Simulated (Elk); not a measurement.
# Single-point calculation, with input and output: NiSi₂

The run: single-point calculation of NiSi₂ (Fm-3m, 3 atoms in the cell). Method and program: DFT, LDA (Perdew-Wang), all-electron APW+lo, Dirac cores, scalar-relativistic bands; ground state, no spin polarisation (Elk 11.2.3 (patched build)).

The structure derives from an entry of the Crystallography Open Database. It belongs to a series of runs on one base structure; here: gmaxvr = 10.0.

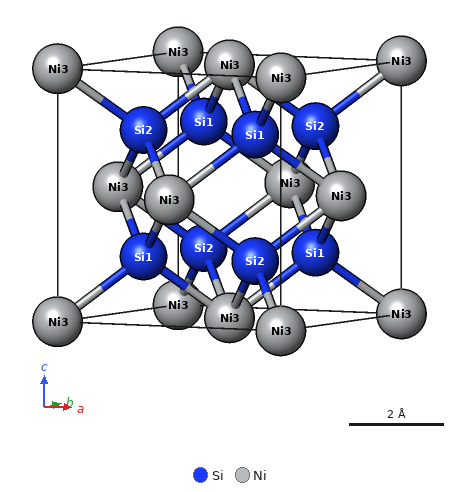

*The structure (ball-and-stick view of the cell 4 times as large as that of the calculation, set on its symmetry axes, seen at an oblique angle; atoms are numbered from 1 in the order of the input).*

### The input (elk.in)
```
tasks
  0

xctype
  3

rgkmax
  7.5

gmaxvr
  10.0

lmaxapw
  9

lmaxo
  7

lmaxi
  2

nrmtscf
  1.5

lradstp
  4

nempty
  5

epspot
  1e-06

epsengy
  0.0001

maxscl
  150

swidth
  0.001

sppath
  './'

avec
  0.00000000000 5.10792971486 5.10792971486
  5.10792971486 0.00000000000 5.10792971486
  5.10792971486 5.10792971486 0.00000000000

atoms
  2
  'Si.in'
  2
  0.250000000000 0.250000000000 0.250000000000   0.000 0.000 0.000
  0.750000000000 0.750000000000 0.750000000000   0.000 0.000 0.000
  'Ni.in'
  1
  0.000000000000 0.000000000000 0.000000000000   0.000 0.000 0.000

ngridk
  8 8 8
```

Hardware: 2 threads of Arm Neoverse V1, 24 GiB of memory available, shared host.

Launched with:
```bash
OMP_NUM_THREADS=2 elk
```

### Standard output
```
┌─────────────────────────────────┐
│ Elk code version 11.2.3 started │
└─────────────────────────────────┘

┌──────────────────┐
│ Current task : 0 │
└──────────────────┘

Warning(gndstate): core states of species 1 leak from the muffin-tin :   0.5091593998E-02

Warning(gndstate): core states of species 2 leak from the muffin-tin :   0.1304353727E-02

┌──────────────────┐
│ Elk code stopped │
└──────────────────┘
```

### INFO.OUT (set-up, first and last loops)
```
┌─────────────────────────┐
│ Elk code version 11.2.3 │
└─────────────────────────┘

All units are atomic (Hartree, Bohr, etc.)

┌─────────────────────────────────────────────────┐
│ Ground-state run starting from atomic densities │
└─────────────────────────────────────────────────┘

Lattice vectors :
   0.000000000       5.107929715       5.107929715
   5.107929715       0.000000000       5.107929715
   5.107929715       5.107929715       0.000000000

Reciprocal lattice vectors :
 -0.6150422635      0.6150422635      0.6150422635
  0.6150422635     -0.6150422635      0.6150422635
  0.6150422635      0.6150422635     -0.6150422635

Unit cell volume      :    266.5414364
Brillouin zone volume :   0.9306253345

Muffin-tin inner radius fraction :   0.1000000000E-01

Nuclei treated as point charges

Species : 1 (Si)
 parameters loaded from : Si.in
 name : silicon
 nuclear charge    :   -14.00000000
 electronic charge :    14.00000000
 atomic mass :    51196.73458
 muffin-tin radius :    1.940000000
 number of radial points in muffin-tin :    597
 inner part over the whole radius :   0.9239734854E-02
 number on inner part of muffin-tin    :    417
 approximate nuclear radius :   0.5963282101E-04
 number of mesh points to nuclear radius :    198
 atomic positions (lattice), magnetic fields (Cartesian) :
  1 :   0.25000000  0.25000000  0.25000000    0.00000000  0.00000000  0.00000000
  2 :  -0.25000000 -0.25000000 -0.25000000    0.00000000  0.00000000  0.00000000

Species : 2 (Ni)
 parameters loaded from : Ni.in
 name : nickel
 nuclear charge    :   -28.00000000
 electronic charge :    28.00000000
 atomic mass :    106991.5231
 muffin-tin radius :    2.120000000
 number of radial points in muffin-tin :    749
 inner part over the whole radius :   0.9188447789E-02
 number on inner part of muffin-tin    :    529
 approximate nuclear radius :   0.7325707712E-04
 number of mesh points to nuclear radius :    267
 atomic positions (lattice), magnetic fields (Cartesian) :
  1 :   0.00000000  0.00000000  0.00000000    0.00000000  0.00000000  0.00000000

Total number of atoms per unit cell :    3
Total muffin-tin volume :    101.0792608
 ratio of muffin-tin to unit cell volume :   0.3792253173

Spin treatment :
 spin-unpolarised

Number of Bravais lattice symmetries :   48
Number of crystal symmetries         :   48
Crystal has inversion symmetry
Real symmetric eigensolver will be used

k-point grid :      8     8     8
k-point offset :    0.000000000       0.000000000       0.000000000
k-point set is reduced with full crystal symmetry group
Total number of k-points :       29

Muffin-tin radius times maximum |G+k| :    7.500000000
 using average radius
Maximum |G+k| for APW functions       :    3.750000000
Maximum (1/2)|G+k|²                   :    7.031250000
Maximum |G| for potential and density :    10.00000000
Constant for pseudocharge density :    5
 order of it for each species :   12  12
 order of it for pair densities of each species (exact exchange by exxq0 0: 13) :   10  12
Radial integration step length :    4

G-vector grid sizes :     24    24    24
Number of G-vectors :     4573

Maximum angular momentum used for
 APW functions            :    9
 outer part of muffin-tin :    7
 inner part of muffin-tin :    2

Total nuclear charge    :   -56.00000000
Total core charge       :    32.00000000
Total valence charge    :    24.00000000
Total excess charge     :    0.000000000
Total electronic charge :    56.00000000

Effective Wigner radius, rₛ :    1.043508600

Number of empty states         :     15
Total number of valence states :     28
Total number of core states    :     32

Third-order local-orbitals added for an l without core states : T
Total number of local-orbitals :     50

Exchange-correlation functional :      3     0     0
 Perdew-Wang/Ceperley-Alder, Phys. Rev. B 45, 13244 (1992)
 gradient requirement :    0
 local density approximation (LDA)

Smearing type :    3
 Fermi-Dirac
Smearing width :   0.1000000000E-02
Effective electronic temperature (K) :    315.7750248

Mixing type :    3
 Broyden mixing, J. Phys. A: Math. Gen. 17, L317 (1984)

Kohn-Sham potential initialised from atomic data

┌──────────────────────────────┐
│ Self-consistent loop started │
└──────────────────────────────┘

┌─────────────────┐
│ Loop number : 1 │
└─────────────────┘

Energies :
 Fermi                       :     0.26602627108078
 sum of occupied eigenvalues :     -1187.8417409135
 electron kinetic            :      2123.8377563647
 core electron kinetic       :      1950.1899892036
 Coulomb                     :     -4119.4069546664
 Coulomb potential           :     -3165.0384092941
 nuclear-nuclear             :     -346.34432426291
 electron-nuclear            :     -4390.4032545931
 Hartree                     :      617.34062418963
 Madelung                    :     -2536.8877500194
 xc potential                :     -146.64108798411
 exchange                    :     -96.701825165483
 correlation                 :     -4.6248630611482
 electron entropic           :    -0.13643102247950E-03
 total energy                :     -2096.8960229593

Charges :
 core                        :    32.00000000
 valence                     :    24.00000000
 interstitial                :    5.562038044
 muffin-tins (core leakage)
  species : 1 (Si)
   atom 1                    :    11.47779653     (  0.5432475005E-02)
   atom 2                    :    11.47779653     (  0.5432475005E-02)
  species : 2 (Ni)
   atom 1                    :    27.48236889     (  0.1319452553E-02)
 total in muffin-tins        :    50.43796196
 total calculated charge     :    55.98766752
 total charge                :    56.00000000
 error                       :   0.1233248242E-01

[... loops left out ...]

┌──────────────────┐
│ Loop number : 16 │
└──────────────────┘

Energies :
 Fermi                       :     0.35602563393316
 sum of occupied eigenvalues :     -1183.4451256727
 electron kinetic            :      2121.0076452224
 core electron kinetic       :      1950.7893081852
 Coulomb                     :     -4116.6116790155
 Coulomb potential           :     -3170.9475786535
 nuclear-nuclear             :     -346.34432426291
 electron-nuclear            :     -4378.8620325502
 Hartree                     :      608.59467779765
 Madelung                    :     -2531.1378896887
 xc potential                :     -133.50519224159
 exchange                    :     -96.312715506709
 correlation                 :     -4.6120313923439
 electron entropic           :    -0.17520895290110E-03
 total energy                :     -2096.5289559011

Charges :
 core                        :    32.00000000
 valence                     :    24.00000000
 interstitial                :    5.845902779
 muffin-tins (core leakage)
  species : 1 (Si)
   atom 1                    :    11.59414820     (  0.5091593998E-02)
   atom 2                    :    11.59414820     (  0.5091593998E-02)
  species : 2 (Ni)
   atom 1                    :    26.96580082     (  0.1304353727E-02)
 total in muffin-tins        :    50.15409722
 total calculated charge     :    55.98835987
 total charge                :    56.00000000
 error                       :   0.1164013420E-01

┌──────────────────────────────┐
│ Self-consistent loop stopped │
└──────────────────────────────┘

Warning : core states of species 1 leak from the muffin-tin :   0.5091593998E-02

Warning : core states of species 2 leak from the muffin-tin :   0.1304353727E-02

Wrote STATE.OUT
```

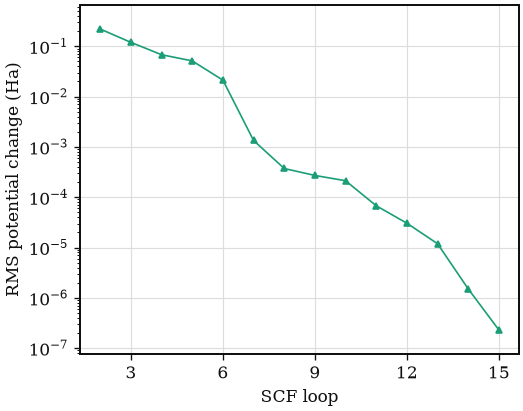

*Convergence of the self-consistent field: RMS potential change against the SCF loop.*

The residual falls at every step.

### Key numbers

```tsv
quantity	value
outcome	converged
space group (tolerance 0.01 Å)	Fm-3m (225)
total energy	−2096.528956 hartree
Fermi energy	0.356026 hartree
wall time	9.8 s (CPU time 18 s)
peak memory	0.06 GiB
```

### Notes

Settings chosen away from the usual ones: gmaxvr = 10.0. These settings are looser than, or depart from, a standard set-up, so the numbers are not reference values for this system. The program warns: core states of species 1 leak from the muffin-tin; core states of species 2 leak from the muffin-tin. The run has no spin polarisation, so a magnetic state may lie lower.
